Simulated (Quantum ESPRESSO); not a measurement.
# Germanium (Fd-3m): zone-centre phonons, part 2 of 2

Which modes does Germanium (Fd-3m) have at the zone centre?

Quantum ESPRESSO 7.5; DFT PBEsol, scalar-relativistic, plane waves, PseudoDojo norm-conserving pseudopotentials.

So far. Step 5 (Zone-centre response): The acoustic modes at Γ come out as far as 15.8 cm⁻¹ from zero, where they should vanish, a sizeable error of basis and grid or of the response kernel of this functional. The relaxed cell has a = 5.676 Å (conventional setting).

## (6) Modes with the sum rule

A rigid shift of the crystal must cost nothing, but grids and finite bases break this; the acoustic sum rule is imposed before the matrix is diagonalised again.

Contents of dynmat.in:

```
&INPUT
  fildyn = 'g.dyn'
  asr    = 'simple'
  fileig = 'dynmat.eig'
/
```

Launch:

```console
dynmat.x -in dynmat.in > dynmat.out
```

Output:

```text
[banner, memory and clock lines left out]
Program DYNMAT v.7.5

     Reading Dynamical Matrix from file g.dyn
     ...Force constants read
     ...epsilon and Z* not read (not found on file)
     A direction for q was not specified:TO-LO splitting will be absent

     Polarizability (A^3 units)
     multiply by 1.000000 for Clausius-Mossotti correction
         0.000000    0.000000    0.000000
         0.000000    0.000000    0.000000
         0.000000    0.000000    0.000000

     IR activities are in (D/A)^2/amu units

# mode   [cm-1]    [THz]      IR
    1     -0.00   -0.0000    0.0000
    2      0.00    0.0000    0.0000
    3      0.00    0.0000    0.0000
    4    280.05    8.3957    0.0000
    5    280.05    8.3957    0.0000
    6    280.05    8.3957    0.0000
```

Wall time 0.48 s (1 thread of Arm Neoverse V2, shared host).

Read from the output:

```yaml
highest_optical_zone_centre_mode_no_lo_to_term: 280.1 cm⁻¹
lowest_optical_zone_centre_mode: 280.1 cm⁻¹
```

Unit eigenvectors of the mass-weighted matrix after the sum rule; no LO-TO term. Modes at Γ:

```tsv
mode	frequency (cm⁻¹)	symmetry
1	0.0	acoustic
2	0.0	acoustic
3	0.0	acoustic
4	280.0	T2g
5	280.0	T2g
6	280.0	T2g
```

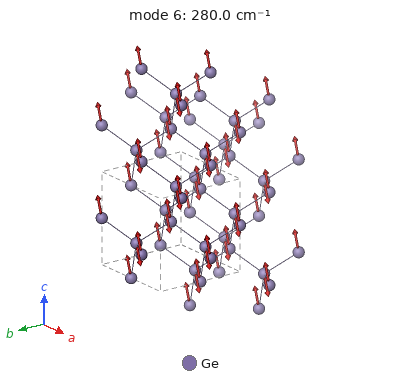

Displacement patterns of mode 6 at Γ; arrows are exaggerated. 2×1×2 conventional cells are drawn. Some periodic images of atoms are drawn too.

The rule also moves an optical mode by 0.4 cm⁻¹.

## (7) A frozen mode

The atoms are moved along one mode, by 0.015 Å at most in any Cartesian component, and the restoring forces give its frequency without the response code: a check of the response kernel of this functional.

Contents of frozen.in:

```
&CONTROL
  calculation = 'scf'
  prefix      = 'x'
  outdir      = './tmp'
  pseudo_dir  = './pseudo'
  tprnfor     = .true.
/
&SYSTEM
  ibrav       = 0
  nat         = 2
  ntyp        = 1
  ecutwfc     = 86.0
  occupations = 'smearing'
  smearing    = 'mv'
  degauss     = 0.02
/
&ELECTRONS
  conv_thr         = 1.0d-11
  mixing_beta      = 0.7
  electron_maxstep = 100
/
ATOMIC_SPECIES
 Ge     72.6300  Ge.upf
CELL_PARAMETERS angstrom
    -2.837919481    0.000000000    2.837919481
     0.000000000    2.837919481    2.837919481
    -2.837919481    2.837919481    0.000000000
ATOMIC_POSITIONS crystal
 Ge     0.502094301   0.503191261   0.497905699
 Ge     0.247905699   0.246808739   0.252094301
K_POINTS automatic
 12 12 12 0 0 0
```

Launch:

```console
OMP_NUM_THREADS=1 mpirun -n 4 pw.x -nk 4 -in frozen.in > frozen.out
```

Output:

```text
[banner, memory and clock lines left out]
Program PWSCF v.7.5

     Message from routine setup:
     using ibrav=0 with symmetry is DISCOURAGED, use correct ibrav instead

     G-vector sticks info

     bravais-lattice index     =            0
     lattice parameter (alat)  =       7.5843  a.u.
     unit-cell volume          =     308.4799 (a.u.)^3
     number of atoms/cell      =            2
     number of atomic types    =            1
     number of electrons       =        28.00
     number of Kohn-Sham states=           18
     kinetic-energy cutoff     =      86.0000  Ry
     charge density cutoff     =     344.0000  Ry
     scf convergence threshold =      1.0E-11
     mixing beta               =       0.7000
     number of iterations used =            8  plain     mixing
     Exchange-correlation= PBESOL
                           (   1   4  10   8   0   0   0)

     celldm(1)=   7.584273  celldm(2)=   0.000000  celldm(3)=   0.000000
     celldm(4)=   0.000000  celldm(5)=   0.000000  celldm(6)=   0.000000

     crystal axes: (cart. coord. in units of alat)
               a(1) = (  -0.707107   0.000000   0.707107 )
               a(2) = (   0.000000   0.707107   0.707107 )
               a(3) = (  -0.707107   0.707107   0.000000 )

     reciprocal axes: (cart. coord. in units 2 pi/alat)
               b(1) = ( -0.707107 -0.707107  0.707107 )
               b(2) = (  0.707107  0.707107  0.707107 )
               b(3) = ( -0.707107  0.707107 -0.707107 )

     PseudoPot. # 1 for Ge read from file:
     ./pseudo/Ge.upf
     Pseudo is Norm-conserving + core correction, Zval = 14.0
     Using radial grid of 1560 points,  6 beta functions with:
                l(1) =   0
                l(2) =   0
                l(3) =   1
                l(4) =   1
                l(5) =   2
                l(6) =   2

     atomic species   valence    mass     pseudopotential
     Ge               14.00    72.63000     Ge( 1.00)

      2 Sym. Ops., with inversion, found ( 1 have fractional translation)

   Cartesian axes

     site n.     atom                  positions (alat units)
         1        Ge     tau(   1) = (  -0.7071068   0.7078824   0.7108442  )
         2        Ge     tau(   2) = (  -0.3535534   0.3527777   0.3498159  )

     number of k points=   868  Marzari-Vanderbilt smearing, width (Ry)=  0.0200

     Number of k-points >= 100: set verbosity='high' to print them.

     Dense  grid:    33223 G-vectors     FFT dimensions: (  48,  48,  48)

     Initial potential from superposition of free atoms

     starting charge      27.9985, renormalised to      28.0000
     Starting wfcs are   18 randomized atomic wfcs

     per-process dynamical memory:   285.1 Mb

     Self-consistent Calculation

     iteration #  1     ecut=    86.00 Ry     beta= 0.70
     Davidson diagonalization with overlap
     ethr =  1.00E-02,  avg # of iterations =  4.2

     Threshold (ethr) on eigenvalues was too large:
     Diagonalizing with lowered threshold

     Davidson diagonalization with overlap
     ethr =  1.07E-04,  avg # of iterations =  4.2

     total energy              =    -356.80544216 Ry
     estimated scf accuracy    <       0.03238794 Ry

     iteration #  2     ecut=    86.00 Ry     beta= 0.70
     Davidson diagonalization with overlap
     ethr =  1.16E-04,  avg # of iterations =  1.0

     total energy              =    -356.80656806 Ry
     estimated scf accuracy    <       0.00134104 Ry

     iteration #  3     ecut=    86.00 Ry     beta= 0.70
     Davidson diagonalization with overlap
     ethr =  4.79E-06,  avg # of iterations =  3.2

     total energy              =    -356.80668643 Ry
     estimated scf accuracy    <       0.00002644 Ry

     iteration #  4     ecut=    86.00 Ry     beta= 0.70
     Davidson diagonalization with overlap
     ethr =  9.44E-08,  avg # of iterations =  2.4

     total energy              =    -356.80669275 Ry
     estimated scf accuracy    <       0.00000102 Ry

     iteration #  5     ecut=    86.00 Ry     beta= 0.70
     Davidson diagonalization with overlap
     ethr =  3.63E-09,  avg # of iterations =  2.9

     total energy              =    -356.80669303 Ry
     estimated scf accuracy    <       0.00000005 Ry

     iteration #  6     ecut=    86.00 Ry     beta= 0.70
     Davidson diagonalization with overlap
     ethr =  1.95E-10,  avg # of iterations =  2.2

     total energy              =    -356.80669304 Ry
     estimated scf accuracy    <          7.3E-09 Ry

     iteration #  7     ecut=    86.00 Ry     beta= 0.70
     Davidson diagonalization with overlap
     ethr =  2.61E-11,  avg # of iterations =  2.1

     total energy              =    -356.80669304 Ry
     estimated scf accuracy    <          2.4E-10 Ry

     iteration #  8     ecut=    86.00 Ry     beta= 0.70
     Davidson diagonalization with overlap
     ethr =  8.53E-13,  avg # of iterations =  3.5

     End of self-consistent calculation

     Number of k-points >= 100: set verbosity='high' to print the bands.

     the Fermi energy is     9.2924 ev

!    total energy              =    -356.80669304 Ry
     estimated scf accuracy    <          7.6E-12 Ry
     smearing contrib. (-TS)   =       0.00011123 Ry
     internal energy E=F+TS    =    -356.80680428 Ry

     The total energy is F=E-TS. E is the sum of the following terms:
     one-electron contribution =    -184.55212943 Ry
     hartree contribution      =     110.98421168 Ry
     xc contribution           =     -86.37404941 Ry
     ewald contribution        =    -196.86483712 Ry

     convergence has been achieved in   8 iterations

     Forces acting on atoms (cartesian axes, Ry/au):

     atom    1 type  1   force =    -0.00022529   -0.00254929   -0.01228503
     atom    2 type  1   force =     0.00022529    0.00254929    0.01228503

     Total force =     0.017747     Total SCF correction =     0.000004

     XML data file, charge density, pseudopotentials, collected wavefunctions
```

Elapsed: 3.9 min, on 4 MPI ranks.

Numbers from this step:

* frequency from the forces: 280.8 cm⁻¹
* frequency from linear response: 280 cm⁻¹

The forces give 280.8 cm⁻¹ against 280.0 cm⁻¹ from linear response after the sum rule and 279.6 cm⁻¹ before it.

## (8) What came out

```
space group after relaxation                                           : Fd-3m
volume per atom                                                        : 22.9 Å³
highest optical zone-centre mode (no LO-TO term)                       : 280.1 cm⁻¹
imaginary optical modes at the zone centre (no q mesh in this session) : none
```

What this shows: At the PBEsol level the optical modes of Germanium (Fd-3m) at the zone centre lie at 280 cm⁻¹. These are harmonic frequencies at zero temperature: anharmonic shifts and linewidths and thermal expansion are left out. In a metal the frequencies hang on the k mesh and the smearing, most of all near Kohn anomalies. This level closes the gap of a semiconductor at Γ; on a mesh that holds Γ the partly filled states there soften the zone-centre modes by up to a few per cent.

[Host names and launcher messages were left out of these logs when they were recorded.]

[Logs are printed without paths, hosts, clocks, repeated set-up lines and the standing remarks that a program may print on its own settings, such as how far it seeks lower states.]

[Hosts, paths, dates, database ids (printed as entryN), source tags and the programs' standing remarks are cut or masked in the printed files.]
